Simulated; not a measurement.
# CH₂N (doublet): inputs that go wrong at distance N1–C2 = 1.722 Å

5 inputs are run for CH₂N (doublet) as typed; the log has to tell whether the result can be used and what must change.

Method: the settings change from run to run; program: unnamed code, Gaussian basis.

22 further runs of the same task are left out: 4 for a known fault of the program, 15 that didn't finish, 3 set aside as unsound or not needed.

## (1) The system

The geometry derives from a PBE0/def2-TZVP stationary point (not a proven minimum). One bond is set to the value named and the two fragments are kept rigid.

4 atoms, charge 0, spin multiplicity 2.

Atoms are counted from 1 here; the program's logs count them from 0.

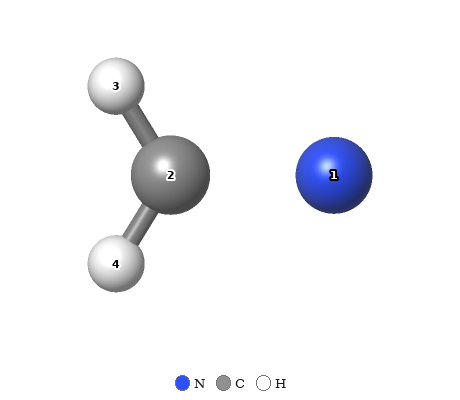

The structure; nitrogen blue, carbon grey, hydrogen white; atoms are numbered from 1 in the order of the file.

## (2) Input 1

in.yaml

```yaml
crystal:
  periodic: [false, false, false]
  atoms:
    - {symbol: N, position_ang: [0.000000, 0.000000, 0.902810]}
    - {symbol: C, position_ang: [0.000000, 0.000000, -0.819190]}
    - {symbol: H, position_ang: [0.000000, -0.937350, -1.392119]}
    - {symbol: H, position_ang: [0.000000, 0.937349, -1.392119]}
basis:
  gaussian: {orbitals: cc-pVDZ}
magnetization: {spin_polarized: false, initial_magnetization: 1}
correlation: {method: sc_nevpt2, electrons: all, active_space: {window: {electrons: 9, orbitals: 5}, states: [{multiplicity: 2, weights: [1, 0.5]}]}}
accuracy: high
output: {forces: true}
```

Run with:

```bash
dft run in.yaml --threads 1 --pin off --events-out ev --progress --plain --max-ram 2393MiB
```

Log:

```text
Functional definition: HF
  name "HF"
  cite "Fock, Z. Phys. 61, 126 (1930) doi:10.1007/BF01340294"
  parent pbe
  exchange = exact_x
  correlation = 0
803 factors; integrals over basis functions are off by at most 3.3e-9 eV
mean field evaluation 1: about -2536.9423 eV, gradient 1.4e1 eV
mean field evaluation 2: about -2536.9431 eV, gradient 1.4e1 eV
mean field evaluation 4: about -2537.9399 eV, gradient 5.3e0 eV
mean field evaluation 8: about -2538.0160 eV, gradient 3.8e-3 eV
mean field evaluation 16: about -2531.4189 eV, gradient 4.1e1 eV
mean field evaluation 32: about -2536.7179 eV, gradient 2.2e-8 eV
mean field evaluation 64: about -2537.8848 eV, gradient 1.6e0 eV
mean field evaluation 96: about -2538.0115 eV, gradient 8.4e-1 eV
mean field -2538.01597441 eV, -93.2703667305 hartree, gradient 2.2e-8 eV, S^2 0.750000; 10 other end points of the search recorded, 0 dependent functions left out
reference -2538.01597441 eV, -93.2703667305 hartree; 8, 7 occupied and 30, 31 virtual orbitals, 803 factors
state -2537.92307890 eV, -93.2669528837 hartree
state -2536.30895013 eV, -93.2076347453 hartree
state -2537.92307890 eV, -93.2669528837 hartree; corrected -2545.28470703 eV, -93.5374877275 hartree
state -2536.30895013 eV, -93.2076347453 hartree; corrected -2543.05946873 eV, -93.4557117280 hartree
WARN: 3 active orbitals are nearly empty or full. The corrections depend on them more than the energy does, and are more stable in an active space without them
the calculation of the forces begins
Error: an active orbital is full or empty, and SC-NEVPT2 has no forces then: leave it out of the active space
```

Wall time 1.1 s (1 thread of Intel Xeon 6975P-C, shared host).

**Diagnosis.** The run stopped with an error. It says: «an active orbital is full or empty, and SC-NEVPT2 has no forces then: leave it out of the active space». Cure: drop the forces, or choose an active space whose orbitals are all partly filled.

## (3) Input 2

in.yaml

```yaml
crystal:
  periodic: [false, false, false]
  atoms:
    - {symbol: N, position_ang: [0.000000, 0.000000, 0.902810]}
    - {symbol: C, position_ang: [0.000000, 0.000000, -0.819190]}
    - {symbol: H, position_ang: [0.000000, -0.937350, -1.392119]}
    - {symbol: H, position_ang: [0.000000, 0.937349, -1.392119]}
basis:
  gaussian: {orbitals: 6-31G}
magnetization: {spin_polarized: false, initial_magnetization: 1}
correlation: {method: fic_mrcisd_q, electrons: valence, active_space: {window: {electrons: 3, orbitals: 3}, states: [{multiplicity: 2, weights: [1, 1]}], root: 5}}
scf: {omitted_lower_state_checks: [cluster_reference]}
```

Launched as before.

Log:

```text
Error: the active space averages no state 5, counted from zero
```

It took 0.03 s on 1 thread of Intel Xeon 6975P-C, shared host.

What is wrong: The run was refused. The root asked for lies beyond the states averaged. Fix: average more states or name a lower root.

## (4) Input 3

in.yaml

```yaml
crystal:
  periodic: [false, false, false]
  atoms:
    - {symbol: N, position_ang: [0.000000, 0.000000, 0.902810]}
    - {symbol: C, position_ang: [0.000000, 0.000000, -0.819190]}
    - {symbol: H, position_ang: [0.000000, -0.937350, -1.392119]}
    - {symbol: H, position_ang: [0.000000, 0.937349, -1.392119]}
basis:
  gaussian: {orbitals: STO-3G}
magnetization: {spin_polarized: false, initial_magnetization: 1}
correlation: {method: sc_nevpt2, electrons: outside_noble_gas, active_space: {window: {electrons: 2, orbitals: 1}}}
```

The command is unchanged.

Log:

```text
Functional definition: HF
  name "HF"
  cite "Fock, Z. Phys. 61, 126 (1930) doi:10.1007/BF01340294"
  parent pbe
  exchange = exact_x
  correlation = 0
156 factors; integrals over basis functions are off by at most 1.7e-5 eV
mean field evaluation 1: about -2501.6580 eV, gradient 3.1e1 eV
mean field evaluation 2: about -2501.6764 eV, gradient 3.1e1 eV
mean field evaluation 4: about -2504.3951 eV, gradient 1.6e1 eV
mean field evaluation 8: about -2505.2773 eV, gradient 1.0e0 eV
mean field evaluation 16: about -2499.2601 eV, gradient 6.7e0 eV
mean field evaluation 32: about -2504.9011 eV, gradient 3.7e-7 eV
mean field evaluation 64: about -2501.1150 eV, gradient 2.1e0 eV
mean field evaluation 96: about -2500.8330 eV, gradient 4.0e-4 eV
mean field -2505.28007191 eV, -92.0673445028 hartree, gradient 2.2e-6 eV, S^2 0.750000; 13 other end points of the search recorded, 0 dependent functions left out
reference -2505.28007191 eV, -92.0673445028 hartree; 8, 7 occupied and 4, 5 virtual orbitals, 156 factors
Error: 2 electrons in 1 orbitals form no window around the highest filled level of the reference
```

Wall time 0.12 s (1 thread of Intel Xeon 6975P-C, shared host).

Diagnosis: The run stopped with an error. The active window can't be built from these electrons and orbitals. Cure: choose counts that fit the spin, the electrons and the basis.

## (5) Input 4

in.yaml

```yaml
crystal:
  periodic: [false, false, false]
  atoms:
    - {symbol: N, position_ang: [0.000000, 0.000000, 0.902810]}
    - {symbol: C, position_ang: [0.000000, 0.000000, -0.819190]}
    - {symbol: H, position_ang: [0.000000, -0.937350, -1.392119]}
    - {symbol: H, position_ang: [0.000000, 0.937349, -1.392119]}
basis:
  gaussian: {orbitals: 6-31G}
magnetization: {spin_polarized: false, initial_magnetization: 1}
correlation: {method: ccsd_t, frozen_orbitals: {"N": 0}}
output: {forces: true}
```

The command is unchanged.

Log:

```text
Functional definition: HF
  name "HF"
  cite "Fock, Z. Phys. 61, 126 (1930) doi:10.1007/BF01340294"
  parent pbe
  exchange = exact_x
  correlation = 0
Error: "frozen_orbitals" has no count for C
```

It took 0.03 s on 1 thread of Intel Xeon 6975P-C, shared host.

Diagnosis: The run was refused. The frozen-orbital counts are incomplete or too large. Fix: leave frozen_orbitals out, or give each element a count that its core has.

## (6) Input 5

in.yaml

```yaml
crystal:
  periodic: [false, false, false]
  atoms:
    - {symbol: N, position_ang: [0.000000, 0.000000, 0.902810]}
    - {symbol: C, position_ang: [0.000000, 0.000000, -0.819190]}
    - {symbol: H, position_ang: [0.000000, -0.937350, -1.392119]}
    - {symbol: H, position_ang: [0.000000, 0.937349, -1.392119]}
basis:
  gaussian: {orbitals: "6-31G*"}
magnetization: {spin_polarized: false, initial_magnetization: 1}
correlation: {active_space: {window: {electrons: 3, orbitals: 3}, states: [{multiplicity: 2, irrep: 12, weights: [1]}]}}
```

Launched as before.

Log:

```text
Functional definition: HF
  name "HF"
  cite "Fock, Z. Phys. 61, 126 (1930) doi:10.1007/BF01340294"
  parent pbe
  exchange = exact_x
  correlation = 0
614 factors; integrals over basis functions are off by at most 1.1e-7 eV
mean field evaluation 1: about -2536.2794 eV, gradient 1.9e1 eV
mean field evaluation 2: about -2536.2801 eV, gradient 1.9e1 eV
mean field evaluation 4: about -2537.6823 eV, gradient 3.8e0 eV
mean field evaluation 8: about -2537.7269 eV, gradient 2.6e-3 eV
mean field evaluation 16: about -2532.8646 eV, gradient 4.0e1 eV
mean field evaluation 32: about -2536.5187 eV, gradient 5.3e0 eV
mean field evaluation 64: about -2536.2456 eV, gradient 3.1e0 eV
mean field -2537.72688921 eV, -93.2597430452 hartree, gradient 3.5e-6 eV, S^2 0.750000; 10 other end points of the search recorded, 0 dependent functions left out
reference -2537.72688921 eV, -93.2597430452 hartree; 8, 7 occupied and 26, 27 virtual orbitals, 614 factors
Error: the irrep 12 is not accepted for these orbitals, which take A1, B1, B2, A2, or 1 to 4
```

It took 0.42 s on 1 thread of Intel Xeon 6975P-C, shared host.

**Diagnosis.** The run stopped with an error. The symmetry label isn't in the molecule's group. Fix: name an irrep that the log lists.

## (7) How the runs ended

```tsv
input	level	ended	cause	time
1	NEVPT2(9,5)/cc-pVDZ	stopped by an error	an active orbital is full or empty, and SC-NEVPT2 has no forces then: leave it out of the active space	1.1 s
2	MRCISD+Q(3,3)/6-31G	refused	the root asked for lies beyond the states averaged	0.03 s
3	NEVPT2(2,1)/STO-3G	stopped by an error	the active window can't be built from these electrons and orbitals	0.12 s
4	CCSD(T) on ROHF/6-31G	refused	the frozen-orbital counts are incomplete or too large	0.03 s
5	CASSCF(3,3)/6-31G*	stopped by an error	the symmetry label isn't in the molecule's group	0.42 s
```

3 stopped by an error, 2 refused.
